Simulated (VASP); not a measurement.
# Electronic density of states of Ni₃Si

Ni₃Si in the cubic space group Pm3̄m, with a = 3.427 Å. An LDA calculation by VASP (12 × 12 × 12 k-points). The cell was relaxed with LDA. Zero is the Fermi level.

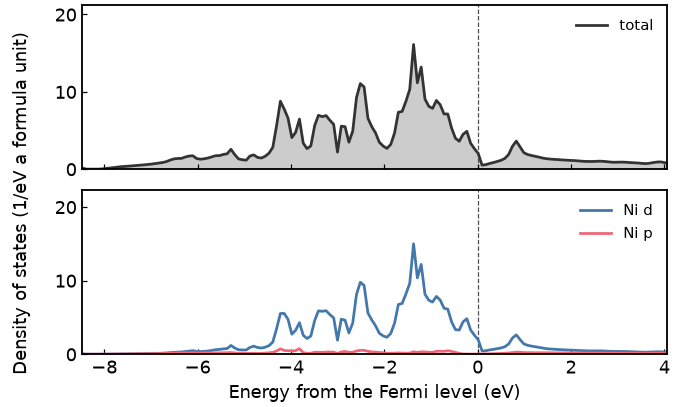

At the Fermi level there are 2.3 states per eV and formula unit; within 0.3 eV of it the states are almost all Ni d. That is little beside the 7.0 that the 2 eV below average. From about −8.0 eV up to zero the filled states follow one another without a break and hold 32 electrons a formula unit; taken together they are mostly Ni d (about 80 %). The run's other 2 electrons a formula unit lie deeper. The run allowed for magnetic moments and ended with none. The curves by orbital and the shares of the total count only what lies inside spheres round the atoms; the rest lies between them. Whether Ni₃Si takes this structure at room conditions isn't tested here.

Cost of the run (VASP, SCF and DOS, LDA, spin-polarised, SiNi3, 4 atoms, k-mesh 12×12×12, cutoff 400 eV): 22 s of wall time on 8 MPI ranks of AMD EPYC 7R43 (Zen 3), shared host.
